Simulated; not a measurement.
# Vibrational spectrum of crystalline Sc

Sc, cubic, space group Fm3̄m (No. 225), with a = 4.552 Å. The plot shows phonons computed with PBEsol by density-functional perturbation theory on 6 × 6 × 6 wavevectors (a plane-wave cutoff of 420 eV and 18 × 18 × 18 k-points), at the computed lattice constants. The density of states is smoothed a little.

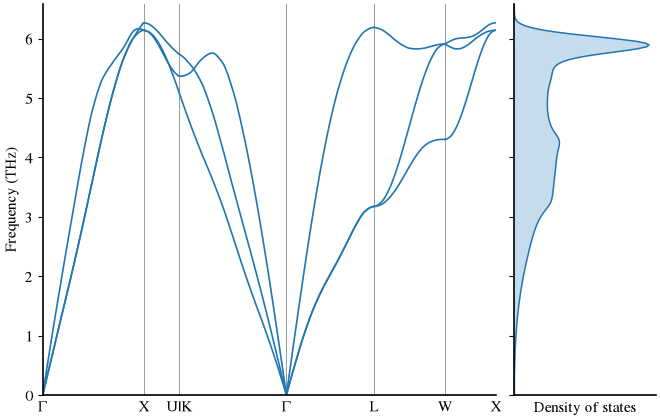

One atom in the primitive cell leaves just the three acoustic branches. The top of the dispersion is 6.27 THz, reached at X. The density of states peaks near 5.91 THz; half of all modes lie below 4.62 THz. The slopes of the acoustic branches next to Γ give speeds of sound towards X of 3.2 km/s for the two transverse waves and 4.9 km/s for the longitudinal one. Along Γ–L, for example, the two lowest branches coincide: they are the transverse acoustic pair, which reaches 3.17 THz at L. At 300 K the thermal energy kT corresponds to 6.25 THz; the harmonic heat capacity then reaches 95 % of the classical 3R per mole of atoms. The zero-point energy comes to 28.0 meV per atom.

| point | frequencies (THz) |
| --- | --- |
| Γ | 0.00 (3×) |
| X | 6.14 (2×), 6.27 |
| U, K | 5.08, 5.37, 5.74 |
| L | 3.17 (2×), 6.19 |
| W | 4.31, 5.91 (2×) |

This is not the usual form of Sc, which has the space group P6₃/mmc.

The run (DFPT phonons and electron-phonon coupling, PBEsol, Sc, 1 atom, k-mesh 18×18×18, cutoff 420 eV, q-mesh 6×6×6, dense mesh 24×24×24) took 35 min on 4 threads of Arm Neoverse V2, shared host.
